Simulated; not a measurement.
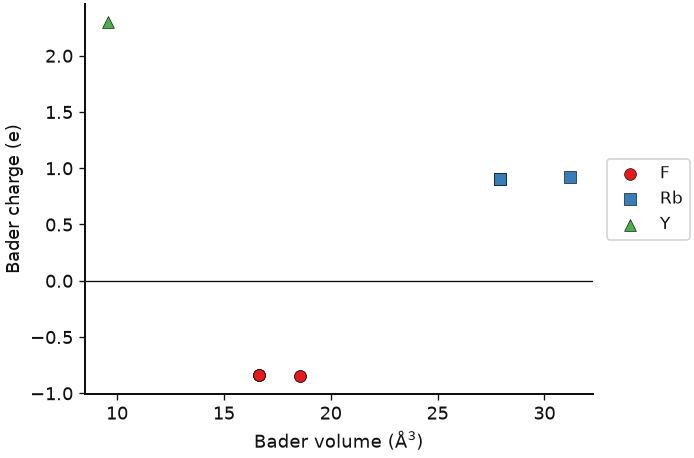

Bader charges of the atoms (positive: electrons lost), against the volumes of their basins.

System: Rb3YF6, space group I4/mmm (No. 139), 10 atoms in the cell; a = 6.64 Å, b = 6.64 Å, c = 6.64 Å, α = 120.49°, β = 120.49°, γ = 89.16°.

Computed with an electronic-structure code: DFT with r2SCAN, PAW plane waves, no spin polarisation, 6×6×6 k mesh.

Q: What are the charges by element?

A: The Bader charges are Y +2.30 e, Rb +0.91 e and F −0.84 e. Summed over the cell, Rb gives up most (2.7 e) and F takes most (5.0 e).

Q: Which atoms take the most room?

A: Rb has the largest basins, 29.0 Å³ on average, and Y the smallest, 9.6 Å³.

The atoms aren't at rest in this cell (largest force 6.1 eV/Å), so the relaxed material can differ. The cell is at 16 GPa in this functional.

The run behind this (10 atoms in its input) took 2.2 min on one thread (processor not recorded). The program was a development build.
